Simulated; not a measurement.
## Molecular dynamics of C₃H₈SSi (part 1 of 3)

System: C₃H₈SSi.
Method: RKS BLYP-d3bj/6-31G*.

The geometry comes from this level: PBE0-D4/def2-TZVP. Figures and captions count atoms from 1; the log counts them from 0 in places.

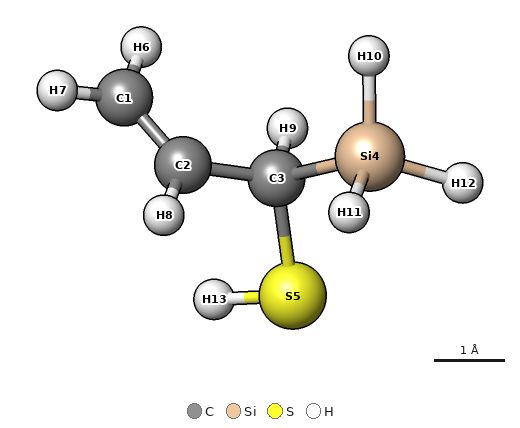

Fig. 1: The starting structure (ball-and-stick view, seen at a tilt; atoms are numbered from 1 in the order of the input).

**Results in brief**

- outcome: finished
- mean temperature over the second half: 210 K
- trajectory: 50 steps, 25 fs
- ensemble: nve
- temperature in the input: 300 K
- time step: 0.5 fs
- potential energy (last step): −21950.6527 eV
- mean-field energy (last step): −21949.9297 eV
- dispersion energy (last step): −0.7229 eV
- SCF solution under orbital rotations (last step): stable
- largest force (length of the vector) (last step): 2.928 eV/Å
- dipole moment (last step): 1.81 D
- hardware: 4 threads of Intel Xeon, 15 GiB of memory available, shared host
- wall time: 31 s (CPU time 1.9 min)
- peak memory: 0.58 GiB

**Notes**

So short a trajectory is not equilibrated.

**Input file**
```yaml
crystal:
  periodic: [false, false, false]
  atoms:
    - {symbol: C, position_ang: [-1.132953, -0.255554, 1.736123]}
    - {symbol: C, position_ang: [-0.757913, -0.483536, 0.483231]}
    - {symbol: C, position_ang: [-0.006359, 0.484618, -0.359090]}
    - {symbol: Si, position_ang: [1.727604, -0.193374, -0.724984]}
    - {symbol: S, position_ang: [-0.825963, 0.785472, -1.951618]}
    - {symbol: H, position_ang: [-0.919168, 0.686927, 2.230334]}
    - {symbol: H, position_ang: [-1.663555, -1.005437, 2.310180]}
    - {symbol: H, position_ang: [-0.996243, -1.432831, 0.008388]}
    - {symbol: H, position_ang: [0.118445, 1.434070, 0.170026]}
    - {symbol: H, position_ang: [2.498153, -0.202962, 0.544120]}
    - {symbol: H, position_ang: [1.609573, -1.576483, -1.251488]}
    - {symbol: H, position_ang: [2.414082, 0.665033, -1.724908]}
    - {symbol: H, position_ang: [-2.045403, 1.059558, -1.455416]}
basis:
  gaussian: {orbitals: "6-31G*"}
hamiltonian: {xc: {name: BLYP}, dispersion: d3bj}
md: {timestep: 0.5 fs, n_steps: 50, ensemble: nve, temperature: 300, initial_velocities: maxwell_boltzmann, seed: 57}
```

Run as:
```bash
dft run in.yaml --threads 4 --pin off --events-out ev --progress --plain --max-ram 10444MiB
```

**The program's output**
```
Functional definition: BLYP
  name "BLYP"
  cite "Becke, Phys. Rev. A 38, 3098 (1988) doi:10.1103/PhysRevA.38.3098"
  cite "Lee, Yang & Parr, Phys. Rev. B 37, 785 (1988) doi:10.1103/PhysRevB.37.785"
  parameter beta = 0.0042
  parameter a = 0.04918
  parameter b = 0.132
  parameter c = 0.2533
  parameter d = 0.349
  exchange = b88_x(beta = beta)
  correlation = lyp_c(a = a, b = b, c = c, d = d)
1269 factors; their error is unknown
mean field evaluation 1: about -21941.6405 eV, gradient 5.7e1 eV
mean field evaluation 2: about -21927.2479 eV, gradient 9.0e1 eV
mean field evaluation 4: about -21950.0175 eV, gradient 8.7e0 eV
mean field evaluation 8: about -21950.2087 eV, gradient 1.6e-1 eV
mean field evaluation 16: about -21950.1071 eV, gradient 2.6e-4 eV
mean field -21950.10708731 eV, -806.6515571415 hartree, gradient 1.1e-5 eV, S^2 0.000000; 0 other end points of the search recorded, 0 dependent functions left out
the calculation of the forces begins
reference -21950.10744412 eV, -806.6515702541 hartree; 28, 28 occupied and 71, 71 virtual orbitals, 1269 factors
md step     0: t =     0.00 fs  T =   300.0 K  F+E_penalty+E_count = -21950.84552238 eV  E_kin = 0.426558 eV  conserved = -21950.41896439 eV  (29 SCF iters)
these checks for a lower state are left out or cut short: starts, cluster_reference, orbital_swaps, neighbouring_geometries, increment
1269 factors; their error is unknown
mean field -21950.09090353 eV, -806.6509623988 hartree, gradient 1.1e-5 eV, S^2 0.000000; 0 other end points of the search recorded, 0 dependent functions left out
the calculation of the forces begins
reference -21950.09126016 eV, -806.6509755047 hartree; 28, 28 occupied and 71, 71 virtual orbitals, 1269 factors
md step     1: t =     0.50 fs  T =   288.9 K  F+E_penalty+E_count = -21950.82960123 eV  E_kin = 0.410781 eV  conserved = -21950.41882002 eV  (33 SCF iters)
[... from here on the SCF iterations and repeated set-up lines of each step are left out, up to the last step ...]
md step     2: t =     1.00 fs  T =   270.6 K  F+E_penalty+E_count = -21950.80325463 eV  E_kin = 0.384720 eV  conserved = -21950.41853454 eV  (33 SCF iters)
md step     3: t =     1.50 fs  T =   248.1 K  F+E_penalty+E_count = -21950.77093041 eV  E_kin = 0.352731 eV  conserved = -21950.41819908 eV  (33 SCF iters)
md step     4: t =     2.00 fs  T =   225.0 K  F+E_penalty+E_count = -21950.73785237 eV  E_kin = 0.319937 eV  conserved = -21950.41791493 eV  (33 SCF iters)
md step     5: t =     2.50 fs  T =   204.5 K  F+E_penalty+E_count = -21950.70847525 eV  E_kin = 0.290727 eV  conserved = -21950.41774788 eV  (33 SCF iters)
md step     6: t =     3.00 fs  T =   188.3 K  F+E_penalty+E_count = -21950.68545723 eV  E_kin = 0.267750 eV  conserved = -21950.41770719 eV  (33 SCF iters)
md step     7: t =     3.50 fs  T =   177.1 K  F+E_penalty+E_count = -21950.66949771 eV  E_kin = 0.251745 eV  conserved = -21950.41775264 eV  (33 SCF iters)
md step     8: t =     4.00 fs  T =   170.3 K  F+E_penalty+E_count = -21950.65992563 eV  E_kin = 0.242099 eV  conserved = -21950.41782711 eV  (33 SCF iters)
md step     9: t =     4.50 fs  T =   167.2 K  F+E_penalty+E_count = -21950.65556971 eV  E_kin = 0.237682 eV  conserved = -21950.41788745 eV  (33 SCF iters)
md step    10: t =     5.00 fs  T =   167.0 K  F+E_penalty+E_count = -21950.65543395 eV  E_kin = 0.237515 eV  conserved = -21950.41791934 eV  (33 SCF iters)
md step    11: t =     5.50 fs  T =   169.5 K  F+E_penalty+E_count = -21950.65894190 eV  E_kin = 0.241008 eV  conserved = -21950.41793390 eV  (33 SCF iters)
md step    12: t =     6.00 fs  T =   174.3 K  F+E_penalty+E_count = -21950.66579462 eV  E_kin = 0.247842 eV  conserved = -21950.41795252 eV  (33 SCF iters)
md step    13: t =     6.50 fs  T =   181.2 K  F+E_penalty+E_count = -21950.67565139 eV  E_kin = 0.257657 eV  conserved = -21950.41799427 eV  (33 SCF iters)
md step    14: t =     7.00 fs  T =   189.7 K  F+E_penalty+E_count = -21950.68783938 eV  E_kin = 0.269773 eV  conserved = -21950.41806636 eV  (33 SCF iters)
md step    15: t =     7.50 fs  T =   199.1 K  F+E_penalty+E_count = -21950.70122824 eV  E_kin = 0.283065 eV  conserved = -21950.41816331 eV  (33 SCF iters)
md step    16: t =     8.00 fs  T =   208.2 K  F+E_penalty+E_count = -21950.71430632 eV  E_kin = 0.296037 eV  conserved = -21950.41826912 eV  (33 SCF iters)
md step    17: t =     8.50 fs  T =   216.0 K  F+E_penalty+E_count = -21950.72543213 eV  E_kin = 0.307072 eV  conserved = -21950.41836005 eV  (30 SCF iters)
md step    18: t =     9.00 fs  T =   221.4 K  F+E_penalty+E_count = -21950.73319864 eV  E_kin = 0.314787 eV  conserved = -21950.41841128 eV  (33 SCF iters)
md step    19: t =     9.50 fs  T =   223.9 K  F+E_penalty+E_count = -21950.73681400 eV  E_kin = 0.318408 eV  conserved = -21950.41840566 eV  (33 SCF iters)
md step    20: t =    10.00 fs  T =   223.7 K  F+E_penalty+E_count = -21950.73637905 eV  E_kin = 0.318041 eV  conserved = -21950.41833761 eV  (33 SCF iters)
md step    21: t =    10.50 fs  T =   221.4 K  F+E_penalty+E_count = -21950.73296671 eV  E_kin = 0.314748 eV  conserved = -21950.41821916 eV  (33 SCF iters)
md step    22: t =    11.00 fs  T =   218.3 K  F+E_penalty+E_count = -21950.72843612 eV  E_kin = 0.310358 eV  conserved = -21950.41807779 eV  (33 SCF iters)
md step    23: t =    11.50 fs  T =   215.9 K  F+E_penalty+E_count = -21950.72500002 eV  E_kin = 0.307049 eV  conserved = -21950.41795090 eV  (33 SCF iters)
md step    24: t =    12.00 fs  T =   215.7 K  F+E_penalty+E_count = -21950.72462839 eV  E_kin = 0.306750 eV  conserved = -21950.41787824 eV  (33 SCF iters)
md step    25: t =    12.50 fs  T =   218.4 K  F+E_penalty+E_count = -21950.72842480 eV  E_kin = 0.310536 eV  conserved = -21950.41788904 eV  (33 SCF iters)
md step    26: t =    13.00 fs  T =   223.8 K  F+E_penalty+E_count = -21950.73616904 eV  E_kin = 0.318180 eV  conserved = -21950.41798948 eV  (33 SCF iters)
md step    27: t =    13.50 fs  T =   230.7 K  F+E_penalty+E_count = -21950.74622756 eV  E_kin = 0.328073 eV  conserved = -21950.41815464 eV  (33 SCF iters)
md step    28: t =    14.00 fs  T =   237.4 K  F+E_penalty+E_count = -21950.75595011 eV  E_kin = 0.337618 eV  conserved = -21950.41833237 eV  (33 SCF iters)
md step    29: t =    14.50 fs  T =   241.9 K  F+E_penalty+E_count = -21950.76247649 eV  E_kin = 0.344013 eV  conserved = -21950.41846398 eV  (33 SCF iters)
md step    30: t =    15.00 fs  T =   242.7 K  F+E_penalty+E_count = -21950.76366038 eV  E_kin = 0.345155 eV  conserved = -21950.41850502 eV  (33 SCF iters)
md step    31: t =    15.50 fs  T =   239.3 K  F+E_penalty+E_count = -21950.75876450 eV  E_kin = 0.340322 eV  conserved = -21950.41844252 eV  (33 SCF iters)
md step    32: t =    16.00 fs  T =   232.4 K  F+E_penalty+E_count = -21950.74868196 eV  E_kin = 0.330387 eV  conserved = -21950.41829511 eV  (33 SCF iters)
md step    33: t =    16.50 fs  T =   223.3 K  F+E_penalty+E_count = -21950.73566169 eV  E_kin = 0.317559 eV  conserved = -21950.41810294 eV  (33 SCF iters)
md step    34: t =    17.00 fs  T =   214.3 K  F+E_penalty+E_count = -21950.72268423 eV  E_kin = 0.304770 eV  conserved = -21950.41791437 eV  (33 SCF iters)
md step    35: t =    17.50 fs  T =   207.4 K  F+E_penalty+E_count = -21950.71269858 eV  E_kin = 0.294924 eV  conserved = -21950.41777412 eV  (33 SCF iters)
md step    36: t =    18.00 fs  T =   204.1 K  F+E_penalty+E_count = -21950.70790765 eV  E_kin = 0.290192 eV  conserved = -21950.41771575 eV  (30 SCF iters)
md step    37: t =    18.50 fs  T =   205.0 K  F+E_penalty+E_count = -21950.70922784 eV  E_kin = 0.291471 eV  conserved = -21950.41775733 eV  (33 SCF iters)
md step    38: t =    19.00 fs  T =   209.7 K  F+E_penalty+E_count = -21950.71600026 eV  E_kin = 0.298102 eV  conserved = -21950.41789841 eV  (33 SCF iters)
md step    39: t =    19.50 fs  T =   216.5 K  F+E_penalty+E_count = -21950.72600859 eV  E_kin = 0.307891 eV  conserved = -21950.41811712 eV  (33 SCF iters)
md step    40: t =    20.00 fs  T =   223.3 K  F+E_penalty+E_count = -21950.73584657 eV  E_kin = 0.317478 eV  conserved = -21950.41836865 eV  (33 SCF iters)
md step    41: t =    20.50 fs  T =   227.2 K  F+E_penalty+E_count = -21950.74164553 eV  E_kin = 0.323056 eV  conserved = -21950.41858921 eV  (33 SCF iters)
md step    42: t =    21.00 fs  T =   226.0 K  F+E_penalty+E_count = -21950.74008683 eV  E_kin = 0.321378 eV  conserved = -21950.41870876 eV  (33 SCF iters)
md step    43: t =    21.50 fs  T =   218.6 K  F+E_penalty+E_count = -21950.72949017 eV  E_kin = 0.310818 eV  conserved = -21950.41867199 eV  (33 SCF iters)
md step    44: t =    22.00 fs  T =   205.5 K  F+E_penalty+E_count = -21950.71063543 eV  E_kin = 0.292170 eV  conserved = -21950.41846564 eV  (33 SCF iters)
md step    45: t =    22.50 fs  T =   189.0 K  F+E_penalty+E_count = -21950.68691859 eV  E_kin = 0.268782 eV  conserved = -21950.41813681 eV  (33 SCF iters)
md step    46: t =    23.00 fs  T =   172.9 K  F+E_penalty+E_count = -21950.66358256 eV  E_kin = 0.245795 eV  conserved = -21950.41778765 eV  (33 SCF iters)
md step    47: t =    23.50 fs  T =   160.8 K  F+E_penalty+E_count = -21950.64612028 eV  E_kin = 0.228579 eV  conserved = -21950.41754092 eV  (33 SCF iters)
md step    48: t =    24.00 fs  T =   155.4 K  F+E_penalty+E_count = -21950.63839012 eV  E_kin = 0.220903 eV  conserved = -21950.41748696 eV  (33 SCF iters)
md step    49: t =    24.50 fs  T =   157.3 K  F+E_penalty+E_count = -21950.64124344 eV  E_kin = 0.223603 eV  conserved = -21950.41764090 eV  (33 SCF iters)
these checks for a lower state are left out or cut short: starts, cluster_reference, orbital_swaps, neighbouring_geometries, increment
1269 factors; their error is unknown
mean field -21949.92936319 eV, -806.6450259009 hartree, gradient 1.3e-5 eV, S^2 0.000000; 0 other end points of the search recorded, 0 dependent functions left out
the calculation of the forces begins
reference -21949.92972363 eV, -806.6450391466 hartree; 28, 28 occupied and 71, 71 virtual orbitals, 1269 factors
1269 factors; their error is unknown
mean field evaluation 416: about -21949.4699 eV, gradient 1.4e1 eV
mean field -21949.92936319 eV, -806.6450259009 hartree, gradient 2.7e-5 eV, S^2 0.000000; 1 other end points of the search recorded, 0 dependent functions left out
the calculation of the forces begins
reference -21949.92972363 eV, -806.6450391466 hartree; 28, 28 occupied and 71, 71 virtual orbitals, 1269 factors
md step    50: t =    25.00 fs  T =   164.8 K  F+E_penalty+E_count = -21950.65229881 eV  E_kin = 0.234362 eV  conserved = -21950.41793711 eV  (29 SCF iters)
```

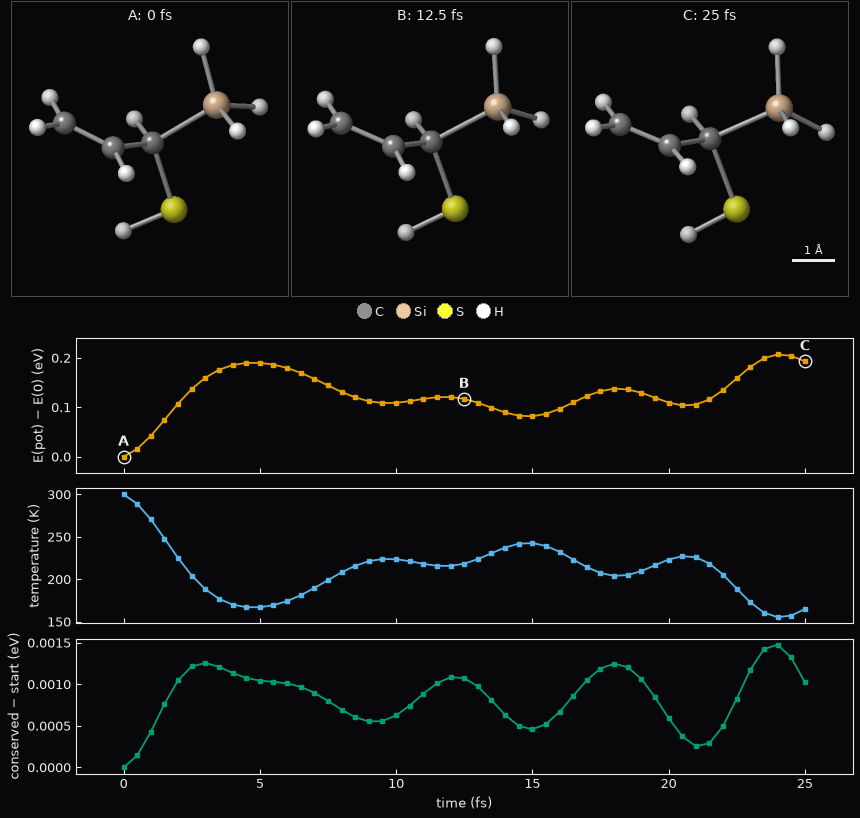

Fig. 2: Frames of the molecular dynamics (ball-and-stick, seen at a tilt) above the curves, on which the letters mark them. The trajectory kept here has 51 frames over 25 fs. The temperature starts at 300 K, ranges from 155 to 300 K and averages 210 K over the second half. The potential energy ends 0.193 eV above its first value. The conserved quantity stays within 0.0015 eV. After an unweighted best fit of the last frame on the first, the root-mean-square displacement is 0.26 Å, and H12 has moved furthest (0.50 Å).

```
Total energy: -21950.65265925 eV, -806.6716065405 hartree
Atom 0 at    -1.252413    -0.294878     1.800652 Å, force    -0.374612     0.409222     1.060826 eV/Å
Atom 1 at    -0.782672    -0.515070     0.594089 Å, force     1.413635    -0.260883    -2.551210 eV/Å
Atom 2 at     0.019809     0.518534    -0.236323 Å, force    -0.685518    -1.140148    -0.191510 eV/Å
Atom 3 at     1.720288    -0.180234    -0.802857 Å, force    -0.043920    -0.164038    -0.523520 eV/Å
Atom 4 at    -0.766483     0.796907    -1.986207 Å, force     1.011659     0.048014     0.432939 eV/Å
Atom 5 at    -1.136869     0.662530     2.276413 Å, force     0.036708     0.675218     0.328891 eV/Å
Atom 6 at    -1.761750    -1.042269     2.378480 Å, force    -0.331087    -0.580004     0.308427 eV/Å
Atom 7 at    -0.860270    -1.512665     0.118078 Å, force    -0.146410     0.340853     0.134121 eV/Å
Atom 8 at     0.109129     1.431729     0.357888 Å, force    -0.016360     0.454667    -0.242757 eV/Å
Atom 9 at     2.755001     0.172862     0.211379 Å, force     0.134072    -0.132005     0.019411 eV/Å
Atom 10 at     1.557837    -1.665963    -1.025362 Å, force     0.130783     0.237683     0.270461 eV/Å
Atom 11 at     2.091469     0.361194    -2.182315 Å, force    -0.034835     0.009857     0.586457 eV/Å
Atom 12 at    -2.019970     0.930823    -1.586217 Å, force    -1.094114     0.101563     0.367464 eV/Å
Dipole moment:    -0.104345    -0.004742     0.361245 e Å
```

**Trajectory as extended XYZ (Å, eV, eV/Å), 35 of the 51 frames kept, from step=0 to step=50**
```
13
Properties=species:S:1:pos:R:3:forces:R:3 step=0 time_fs=0.0 energy=-21950.84552 temperature=300.0
C    -1.1330   -0.2556    1.7361   -0.2175   0.1057   0.6696
C    -0.7579   -0.4835    0.4832    0.0913  -0.2876  -0.4808
C    -0.0064    0.4846   -0.3591    0.2948   0.0562   0.3029
Si    1.7276   -0.1934   -0.7250    0.2349  -0.0872  -0.0248
S    -0.8260    0.7855   -1.9516   -0.0075   0.1093  -1.0497
H    -0.9192    0.6869    2.2303    0.0439   0.2794   0.1921
H    -1.6636   -1.0054    2.3102   -0.1692  -0.2099   0.2306
H    -0.9962   -1.4328    0.0084   -0.0596  -0.2759  -0.1551
H     0.1184    1.4341    0.1700    0.0431   0.2731   0.1855
H     2.4982   -0.2030    0.5441    0.1074  -0.0072   0.1348
H     1.6096   -1.5765   -1.2515    0.0056  -0.1517  -0.0547
H     2.4141    0.6650   -1.7249    0.1099   0.0883  -0.1157
H    -2.0454    1.0596   -1.4554   -0.4770   0.1074   0.1654
13
Properties=species:S:1:pos:R:3:forces:R:3 step=1 time_fs=0.5 energy=-21950.82960 temperature=288.9
C    -1.1344   -0.2565    1.7341   -0.2482   0.1427   0.8056
C    -0.7575   -0.4829    0.4890    0.1779  -0.4301  -1.0026
C    -0.0079    0.4838   -0.3579    0.3114   0.0036   0.2644
Si    1.7264   -0.1928   -0.7269    0.2399  -0.1252   0.1343
S    -0.8235    0.7855   -1.9511   -0.3054   0.1357  -0.9739
H    -0.9246    0.6802    2.2247    0.0945   0.5087   0.3284
H    -1.6611   -1.0037    2.3007   -0.3115  -0.3955   0.3932
H    -0.9978   -1.4325    0.0080   -0.0267  -0.1934  -0.0952
H     0.1149    1.4378    0.1560    0.0639   0.3366   0.2963
H     2.5126   -0.2001    0.5380    0.0519   0.0081   0.0783
H     1.6083   -1.5795   -1.2385    0.0020  -0.1756  -0.0853
H     2.4024    0.6628   -1.7277    0.1570   0.1364  -0.1973
H    -2.0554    1.0595   -1.4534   -0.2068   0.0482   0.0537
```
